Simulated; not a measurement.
**GdSnAu: which magnetic order is lowest**

A self-consistent run ends on one state, which hangs on the start. Several orders of GdSnAu are therefore started and their energies compared.

Program: an electronic-structure code. Level of theory: PBEsol; plane-wave spin-polarised DFT, collinear, default PAW files, self-consistent single point. Results are calculated unless marked as measured.

### 1. The structure

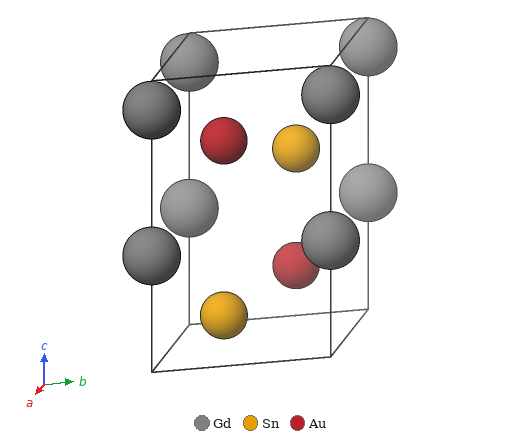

The starting structure, seen slightly off an axis (gadolinium grey, tin orange, gold red). Some periodic images of atoms are drawn too.

As a file:

```cif
data_structure
_symmetry_space_group_name_H-M 'P6_3mc'
_symmetry_Int_Tables_number 186
_cell_length_a 4.6978
_cell_length_b 4.6978
_cell_length_c 7.5158
_cell_angle_alpha 90.000
_cell_angle_beta 90.000
_cell_angle_gamma 120.000
_cell_volume 143.64
loop_
_atom_site_label
_atom_site_type_symbol
_atom_site_symmetry_multiplicity
_atom_site_Wyckoff_symbol
_atom_site_fract_x
_atom_site_fract_y
_atom_site_fract_z
_atom_site_occupancy
Gd1 Gd 2 a 0.00000 0.00000 0.89948 1
Sn1 Sn 2 b 0.66667 0.33333 0.12344 1
Au1 Au 2 b 0.33333 0.66667 0.22218 1
```

### 2. Run 1 (ferro ++)

The first start has every moment pointing the same way.

input.yaml reads:

```yaml
crystal:
  lattice:
    - [4.697760253, 0.0, 0.0]
    - [-2.3488801265, 4.06837972, 0.0]
    - [0.0, 0.0, 7.51578536]
  atoms:
    - { symbol: Gd, position: [0.0, 0.0, 0.89947589], spin: 7.0 }
    - { symbol: Gd, position: [0.0, 0.0, 0.39947589], spin: 7.0 }
    - { symbol: Sn, position: [0.66666667, 0.33333333, 0.12343887] }
    - { symbol: Sn, position: [0.33333333, 0.66666667, 0.62343887] }
    - { symbol: Au, position: [0.33333333, 0.66666667, 0.22217718] }
    - { symbol: Au, position: [0.66666667, 0.33333333, 0.72217718] }
magnetization:
  spin_polarized: true
kpoints:
  mp_grid: { grid: [12, 12, 6] }
hamiltonian:
  xc: pbesol
scf:
  occupations: { method: fermi_dirac, width: 0.15 }
  lower_state_search: "off"
checkpoint:
  write: ground.run
  compress: false
  write_wavefunctions: false
  write_every: 100000
```

Started as:

```sh
$ dft run input.yaml --threads 4 --pin off --max-ram 8192MiB --backend cpu --events-out ev --progress --plain --runs-dir out
```

Planned after this: run 2 (antiferro +−); order 3, typed as antiferro q=(0,0,1/2) +−+−; order 4, typed as antiferro q=(0,1/2,0) +−−+; start 5: antiferro q=(0,1/2,1/2) +−+−; energies of the orders; do the couplings give these energies?. Settings of the main run: cutoff 420 eV, 12×12×6 k-mesh, Fermi-Dirac occupations, smearing width 0.15 eV, search for lower states off, start orbitals atoms, PAW set soft 2.

In doubt: couplings from runs with rigid moments are approximate, which bears on exchange couplings and what follows from them.

Q: Predict the largest site moment in that state.

The site moments add up to 13.71 μB, near the cell's 13.90 μB; the rest lies between the atoms. Of the runs that finished, the ferromagnetic state from the start «ferro ++» lies lowest, with moments up to 6.90 μB, 0.19 meV a magnetic atom below the next, an antiferromagnetic state. The two lowest states lie so close that the mesh, the functional or spin–orbit coupling could swap them.

| Item | Value |
| --- | --- |
| lowest state found | ferromagnetic (started as ferro ++) |
| largest site moment in that state | 6.90 μB |
| net moment a cell in that state | 13.9 μB |
| next state | antiferromagnetic, 0.188 meV a magnetic atom higher |

The moments on Gd change by no more than 1 % between the orders, so they keep their size. A coupling run on the lowest state with moments reads a negative rotation (-4.0 meV a cell at q = (0.00, 0.25, 0.00) of its cell, a point of a coarse mesh), so another order, collinear or not, may lie lower; for orders in the ranking the self-consistent energies outweigh this reading. The couplings rank the orders as the self-consistent runs do; the largest miss is 2.97 meV, on an order at 3.01 meV. Not in the ranking, since the run did not finish: «antiferro q=(0,1/2,0) +−−+» and «antiferro q=(0,1/2,1/2) +−+−». These are free energies at a smearing of 0.15 eV; extrapolated to zero width the step to the next state is 0.686 meV a magnetic atom.

Measured cost of this study's runs, whether or not they are used above (PBEsol, spin-polarised, GdSnAu, cutoff 420 eV), all on 4 threads of Arm Neoverse V2, shared host:

| run | atoms | k-mesh | runs | wall time |
| --- | --- | --- | --- | --- |
| SCF | 6 | 12×12×6 | 2 | 1.9 to 2.9 min each |
| SCF | 12 | 12×12×3 | 1 | 3.9 min |
| SCF (stopped at its time limit) | 12 | 12×6×6 | 1 | 5 min |
| SCF (stopped at its time limit) | 12 | 12×6×12 | 1 | 5 min |
| SCF, exchange couplings and bands, from a saved state | 6 | 12×12×6 | 1 | 6.4 min |

Each time is that of one step. Some steps read the files of earlier runs, which need not all be listed here.

[Logs and program files are shortened in this print: banners, set-up blocks, solver, clock and traceback lines can be left out without a mark of their own.]

[Logs are printed without paths, hosts, clocks, repeated set-up lines and the standing remarks that a program may print on its own settings, such as how far it seeks lower states.]

[Hosts, paths, dates, database ids (printed as entryN), source tags and the programs' standing remarks are cut or masked in the printed files.]

[Where a cell is said to come from a database of computed structures, the database is the Materials Project.]
